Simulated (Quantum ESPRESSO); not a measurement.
# TiC: pressure against volume, fitted and tested on a withheld row

The database entry behind the starting cell differs from later determinations by our own check (0.1 to 0.3 % short, probably kX units), so it need not match the best structure at ambient conditions.

System: TiC, 1 Ti and 1 C in the cell, space group Fm-3m. From the study “TiC (Fm-3m): pressure coefficients of the zone-centre modes”.

Method: DFT PBEsol, scalar-relativistic, plane waves, PseudoDojo norm-conserving pseudopotentials (Quantum ESPRESSO 7.5). Settings shared by all rows: cutoff 92 Ry, 16×16×16 k-mesh, Marzari-Vanderbilt occupations, smearing width 0.02 Ry, SCF threshold 1.00e-12 Ry.

Each row is one run; the cell is scaled evenly and the fractional positions agree within 0.0002.

Results; the value marked ? is withheld (times on 8 MPI ranks of Arm Neoverse V1, shared host):

```tsv
volume (Å³/atom)	pressure (GPa)	time
9.2728	20.00	18 s
9.3836	?	21 s
9.5009	12.00	16 s
9.6256	8.00	17 s
9.7586	4.00	17 s
9.9008	0.01	17 s
10.055	-4.00	16 s
```

Choose a law, fit it, and give the withheld pressure (volume = 9.3836 Å³/atom).

**Law.** The bulk modulus is B = −dP/d ln V, and it changes with volume, so the pressure is fitted as a parabola in u = ln(V/9.6256). In symbols, P = c0 + c1 u + c2 u², with pressure in GPa.

**Fit.** Least squares on 6 rows gives c0 = 8.0015, c1 = -299.85 and c2 = 572.337.

```tsv
volume (Å³/atom)	u	computed	fit	computed − fit
9.2728	-0.037341	20.00	19.996	0.004
9.5009	-0.01304	12.00	12.009	-0.009
9.6256	0	8.00	8.002	-0.002
9.7586	0.013723	4.00	3.995	0.005
9.9008	0.028189	0.01	0.004	0.006
10.055	0.043644	-4.00	-3.995	-0.005
```

At V = 9.6256, where u = 0, the slope gives B = −dP/d ln V = 300 GPa. The fit crosses zero pressure at u = 0.0282, V = 9.901 Å³/atom.

**Prediction.** At volume = 9.3836 Å³/atom, u = -0.025463, so the law predicts 16.008 GPa. The computed value is 16.00 GPa, 0.008 below the prediction (under 0.1 % of it). The row lies between fitted rows, so this is an interpolation. The miss is 1.3 times the rms residual of the fit, 0.006.

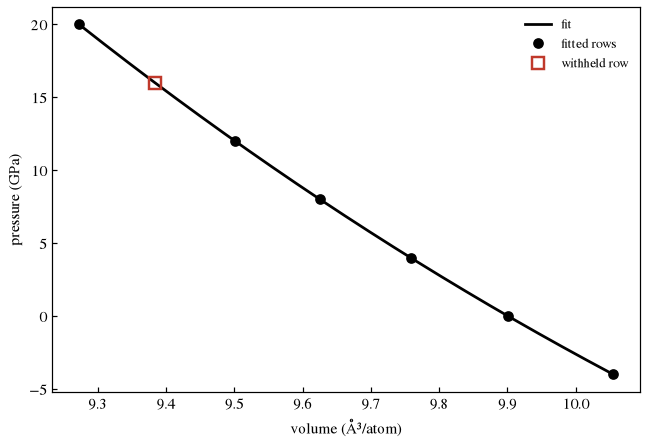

The rows, the fitted law and the withheld row.

[Host names and launcher messages were left out of these logs when they were recorded.]

[Logs are printed without paths, hosts, clocks, repeated set-up lines and the standing remarks that a program may print on its own settings, such as how far it seeks lower states.]

[Hosts, paths, dates, database ids (printed as entryN), source tags and the programs' standing remarks are cut or masked in the printed files.]
